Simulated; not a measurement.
# NbAs2 (C2/m): relaxation of cell and ions in Python

The task is a relaxation of cell and ions, for NbAs2 (C2/m).

Computed with an electronic-structure code through its Python package. Level of theory: DFT PBEsol, plane waves, PAW.

### 1 The structure

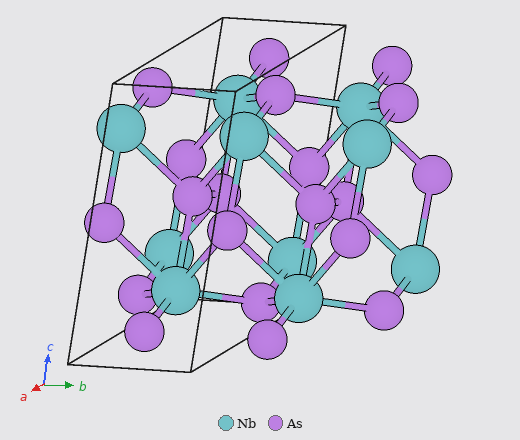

The starting structure, viewed slightly off an axis; niobium teal, arsenic purple. 1×2×1 cells are drawn. The cell is the conventional one. Atoms on cell faces are repeated.

The script holds or builds the structure itself.

### 2 Script

vcrelax_nbas2.py reads:

```python
from collections import Counter

import dft as az
from ase import Atoms
from ase.neighborlist import neighbor_list
import numpy as np
from pymatgen.core import Structure

params = {
    "functional": "PBEsol",
    "mesh": (9, 9, 4),
    "width_ev": 0.1,
    "force_tol": 0.01,
}

def edges_and_angles(cell):
    cell = np.asarray(cell)
    a, b, c = np.linalg.norm(cell, axis=1)
    cosines = cell[1] @ cell[2] / (b * c), cell[0] @ cell[2] / (a * c), cell[0] @ cell[1] / (a * b)
    return (a, b, c, *np.degrees(np.arccos(cosines)))

nbas2 = (
    az.Lattice.of((4.684, -1.698, 0.0), (4.684, 1.698, 0.0), (-3.8309299, 0.0, 6.79325968))
    .atom("Nb", (0.1574, 0.1574, 0.1965))
    .atom("Nb", (0.8426, 0.8426, 0.8035))
    .atom("As", (0.4059, 0.4059, 0.1084))
    .atom("As", (0.5941, 0.5941, 0.8916))
    .atom("As", (0.86, 0.86, 0.472))
    .atom("As", (0.14, 0.14, 0.528))
)

job = nbas2.calculation()
job = job.functional(params["functional"])
job = job.pseudopotentials("paw").kpoints(*params["mesh"], center="gamma")
job = job.occupations(az.OccupationsMethod.FERMI_DIRAC, width=params["width_ev"])
job = job.relax(force_tolerance=params["force_tol"], cell=True, stress_tolerance=0.1)
steps = []


def collect(event):
    if event["event"] == "relax_step":
        steps.append(event["data"])


result = job.session().plan().execute(on_event=collect)
report = result.report
print("step   energy (eV)     max comp. (eV/A)   P (GPa)  SCF")
for s in steps:
    print(f"{s['step']:4d} {s['lagrangian_ev']:15.5f} {s['allowed_force_max_ev_ang']:12.4f} {s['pressure_gpa']:10.3f} {s['n_scf']:5d}")

first, last = steps[0], steps[-1]
symbols = [site.symbol for site in result.lattice.sites]
print(f"energy gained {first['lagrangian_ev'] - last['lagrangian_ev']:.4f} eV in {len(steps) - 1} steps")
for label, vectors in (("before", first["cell_ang"]), ("after", result.lattice.cell_ang)):
    print(label, "a b c (A) {:.4f} {:.4f} {:.4f}  angles {:.2f} {:.2f} {:.2f}".format(*edges_and_angles(vectors)), f" V = {abs(np.linalg.det(vectors)):.3f} A^3")
print("final stress xx yy zz (GPa, compression positive):", np.round(np.diag(report["stress_gpa"]), 3) + 0.0)

print("relaxed fractional positions")
for site in result.lattice.sites:
    print(f"  {site.symbol:2s}", " ".join(f"{v % 1:8.5f}" for v in np.round(site.position_frac, 5)))

final = Atoms(symbols, positions=last["positions_ang"], cell=result.lattice.cell_ang, pbc=True)
i, j, d = neighbor_list("ijd", final, 4.5)
print("neighbours within 1.1 times the shortest distance of each atom (A)")
for atom in range(len(final)):
    near = [m for m in np.argsort(d) if i[m] == atom]
    shell = [m for m in near if d[m] < 1.1 * d[near[0]]]
    print(f"{symbols[atom]}{atom} ({len(shell)}):", ", ".join(f"{symbols[j[m]]} {d[m]:.3f}" for m in shell))

energy = report["free_energy_ev"]
print("F of the NbAs2 cell: {:.6f} eV = {:.6f} Ry = {:.6f} Ha".format(energy, energy / 13.605693, energy / 27.211386))
print("Fermi level {:.4f} eV, {} k-points, {} symmetry operations".format(report["fermi_energy_ev"], report["n_kpoints"], report["n_symmetry_ops"]))

final = Structure(result.lattice.cell_ang, [s.symbol for s in result.lattice.sites], [s.position_frac for s in result.lattice.sites])
shortest = {}
for site, neighbours in zip(final, final.get_all_neighbors(5.0)):
    for other in neighbours:
        pair = "-".join(sorted((site.specie.symbol, other.specie.symbol)))
        shortest[pair] = min(shortest.get(pair, 9e9), other.nn_distance)
for pair, distance in sorted(shortest.items(), key=lambda item: item[1]):
    print(f"shortest {pair:6s} {distance:.4f} A")
```

### 3 The run

On the command line:

```sh
$ python vcrelax_nbas2.py
```

The program printed:

```text
DeckWarning: basis.ecutwfc = 420 eV, auto-derived from the records' recommended cutoffs: set by Nb (normal level)
step   energy (eV)     max comp. (eV/A)   P (GPa)  SCF
   1    -28246.54673       0.1974     -2.352     7
   2    -28246.51211       0.4112      4.142     7
   3    -28246.56430       0.0540     -0.074    11
   4    -28246.56450       0.0206      0.033     6
   5    -28246.56453       0.0008     -0.001     6
   6    -28246.56425       0.0008     -0.002     6
energy gained 0.0175 eV in 5 steps
before a b c (A) 4.9823 4.9823 7.7990  angles 117.50 117.50 39.85  V = 108.059 A^3
after a b c (A) 4.9599 4.9599 7.7736  angles 117.48 117.48 39.61  V = 106.258 A^3
final stress xx yy zz (GPa, compression positive): [-0.001 -0.003 -0.001]
relaxed fractional positions
  Nb  0.15683  0.15683  0.19560
  Nb  0.84317  0.84317  0.80440
  As  0.40510  0.40510  0.10815
  As  0.59490  0.59490  0.89185
  As  0.85877  0.85877  0.47173
  As  0.14123  0.14123  0.52827
neighbours within 1.1 times the shortest distance of each atom (A)
Nb0 (8): As 2.649, As 2.649, As 2.660, As 2.691, As 2.691, As 2.716, As 2.719, As 2.719
Nb1 (8): As 2.649, As 2.649, As 2.660, As 2.691, As 2.691, As 2.716, As 2.719, As 2.719
As2 (5): Nb 2.691, Nb 2.691, Nb 2.716, Nb 2.719, Nb 2.719
As3 (5): Nb 2.691, Nb 2.691, Nb 2.716, Nb 2.719, Nb 2.719
As4 (4): As 2.451, Nb 2.649, Nb 2.649, Nb 2.660
As5 (4): As 2.451, Nb 2.649, Nb 2.649, Nb 2.660
F of the NbAs2 cell: -28246.564251 eV = -2076.084199 Ry = -1038.042099 Ha
Fermi level 14.8512 eV, 95 k-points, 4 symmetry operations
shortest As-As  2.4508 A
shortest As-Nb  2.6487 A
shortest Nb-Nb  3.0141 A
```

(Warnings from the package without file and line.)

Wall time 4.7 min (1 thread of Arm Neoverse N1, shared host); peak memory 0.78 GiB.

### 4 Size and end state of the run

The report of the run holds:

```csv
item,value
SCF cycles in all,43
k-points solved,95
plane waves,2091
bands,52
valence electrons,86
free energy (eV),-28246.56425
Fermi level (eV),14.851
"lowest empty less highest filled level on the mesh, by band count (eV)",-0.113
pressure (GPa; positive when compressed),0.00
```

### 5 The relaxation, step by step

The steps of the relaxation:

```csv
step,E - E(step 1) (eV/cell),largest force component (eV/Å),pressure (GPa),volume (Å³)
1,0.0000,0.1974,-2.35,108.06
2,0.0346,0.4112,4.14,103.19
3,-0.0176,0.0540,-0.07,106.31
4,-0.0178,0.0206,0.03,106.23
5,-0.0178,0.0008,0.00,106.26
6,-0.0175,0.0008,0.00,106.26
```

Step 1 is the start. Step 6 repeats the geometry before it on a plane-wave basis chosen anew for that cell, so its energy need not be comparable with the rows above. Step 2 was tried and not accepted.

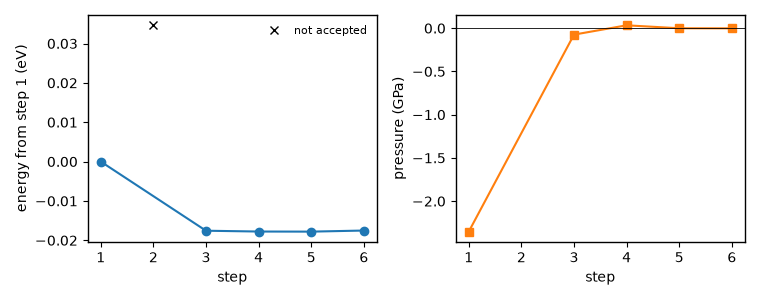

Energy and pressure along the relaxation.

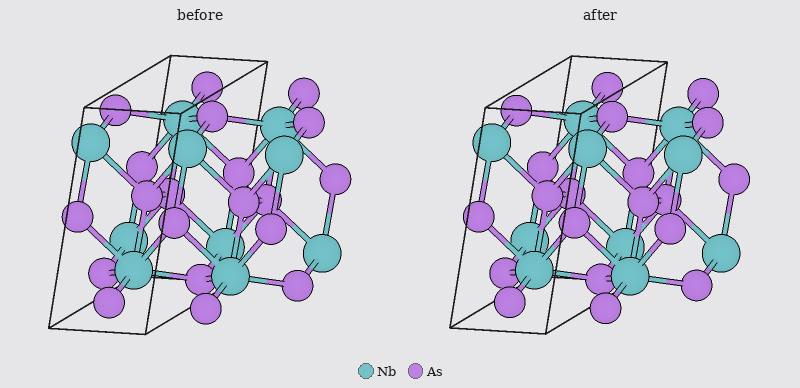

The structure before (left) and after (right) the relaxation, drawn at the same scale. The change is too small to see at this scale.

Lengths and angles in the start's conventional setting:

|  | before | after | change |
| --- | --- | --- | --- |
| a (Å) | 9.368 | 9.333 | -0.4 % |
| b (Å) | 3.396 | 3.361 | -1.0 % |
| c (Å) | 7.799 | 7.774 | -0.3 % |
| β (°) | 119.42 | 119.37 | 0.0 % |
| volume (Å³/atom) | 18.01 | 17.71 | -1.7 % |
| shortest distance (Å) | 2.438 | 2.451 | +0.5 % |
| space group (0.01 Å) | C2/m | C2/m | same |

Forces and stress were held to the start's 4 operations: a distortion of lower symmetry was not tested.

### 6 Again, from the shell

Run from a file, the same calculation prints its log.

input.yaml reads:

```yaml
crystal:
  lattice:
    - [4.684, -1.698, 0.0]
    - [4.684, 1.698, 0.0]
    - [-3.8309299, 0.0, 6.79325968]
  atoms:
    - { symbol: Nb, position: [0.1574, 0.1574, 0.1965] }
    - { symbol: Nb, position: [0.8426, 0.8426, 0.8035] }
    - { symbol: As, position: [0.4059, 0.4059, 0.1084] }
    - { symbol: As, position: [0.5941, 0.5941, 0.8916] }
    - { symbol: As, position: [0.86, 0.86, 0.472] }
    - { symbol: As, position: [0.14, 0.14, 0.528] }
kpoints:
  mp_grid: { grid: [9, 9, 4], shift: [0.0, 0.0, 0.0] }
hamiltonian:
  xc: pbesol
  pseudopotentials: { kind: paw }
scf:
  occupations: { method: fermi_dirac, width: 0.1 }
relax:
  f_tol: 0.01
  cell: { stress_tol: 0.1 }
```

On the command line:

```sh
$ dft run input.yaml --threads 1 --pin off --max-ram 3072MiB --backend cpu --events-out ev --progress --plain --runs-dir out
```

The program printed (excerpt; [...] marks lines left out):

```text
Warning: RAYON_NUM_THREADS=1 ignored (pool sized by the plan → 1); use --threads N
[...]
Pseudopotentials: kind: paw
Pseudopotential: Nb, paw, valence charge 13, recommended cutoff 420 eV (normal), Nb.paw
Pseudopotential: As, paw, valence charge 15, recommended cutoff 420 eV (normal), As.paw
Functional definition: PBEsol
[...]
Crystal: 6 atoms, lattice volume = 108.059 Å³
Basis set: ecut = 420 eV, 2131 PW (Γ), exchange–correlation on 72×72×108 points (8 copies of the dense FFT grid, shifted against one another)
Bands: 52, of which v1, the nominal top of the filled ones, is band 43 counted from 1 (42 counted from 0)
Symmetry: 4 space group operations
Space group: C2/m (ITA 12), of the structure as read, at distance tolerance 4.8e-5 Å
k-points: 95 of 324
[...]
SCF iter   1: F=—  HF=-28246.546806 eV  |F-HF|=—  |Δ(HF+E_count)|=         —  Δρ=5.11e-3  dr2=1.43e-2  ethr=1.77e-3  ⟨swp⟩=6.1  Hψ=18095  notcnv=0
[...]
       -0.000135       0.000000      -0.001086
  P = ⅓ Tr σ = -0.0017 GPa (-0.017 kbar)
--- Relaxed structure (5 steps of the walk, 4 accepted, 1 SCFs on fresh bases) ---
  F+E_penalty+E_count = -28246.56425117 eV   max|allowed force component| = 7.986e-4 eV/Å   (the final SCF, on the basis selected at the relaxed cell)
  cell:  # Å, volume = 106.2579 Å³
    - [4.6664627376477466, -1.6806422478571996, 0.001342526023177724]
    - [4.6664627376477466, 1.6806422478571996, 0.0013425260231777288]
    - [-3.8146395177173362, 9.930223195514213e-18, 6.773260066644742]
  atoms:
    - { symbol: Nb, position: [0.15683012564155763, 0.15683012564155763, 0.1955996749196332] }
    - { symbol: Nb, position: [0.8431698743584423, 0.8431698743584423, 0.8044003250803669] }
    - { symbol: As, position: [0.405104294216569, 0.405104294216569, 0.10814886720740187] }
    - { symbol: As, position: [0.5948957057834309, 0.5948957057834309, 0.8918511327925981] }
    - { symbol: As, position: [0.858767191170748, 0.858767191170748, 0.4717259251945188] }
    - { symbol: As, position: [0.14123280882925193, 0.14123280882925193, 0.5282740748054812] }
```

Wall time 4.7 min (1 thread of Arm Neoverse N1, shared host); peak memory 0.65 GiB.

Script and command line differ by 0.000 meV in the energy.

### 7 Summary of results

```
                                         quantity                                                                       value
                                      free energy                                         -28246.5643 eV (-4707.7607 eV/atom)
                          moves of the relaxation                                                                           3
energy gained (ahead of the last change of basis)                                                                3.0 meV/atom
                     last largest force component                                                                 0.0008 eV/Å
                        relaxed conventional cell  a = 9.333 Å, b = 3.361 Å, c = 7.774 Å, α = 90.00°, β = 119.37°, γ = 90.00°
                           space group at the end                                                                        C2/m
```

The volume shrank by 1.7 % over 3 moves, and the space group stayed C2/m. Reading the output:
- The run is spin-unpolarised.
- The mesh is modest for a metal, so energies can be off by several to tens of meV an atom and pressures by half a GPa or more; differences at equal mesh fare better.
- Only differences from the Fermi energy are physical; the zero of the scale is a convention.
- Energies along a relaxation are free energies. Rows at an unchanged volume are solved on a plane-wave basis chosen afresh for that cell, so the energy jumps there and such rows are no steps of the walk.
- Edges and angles that the script prints are those of the cell as typed, here a primitive one.
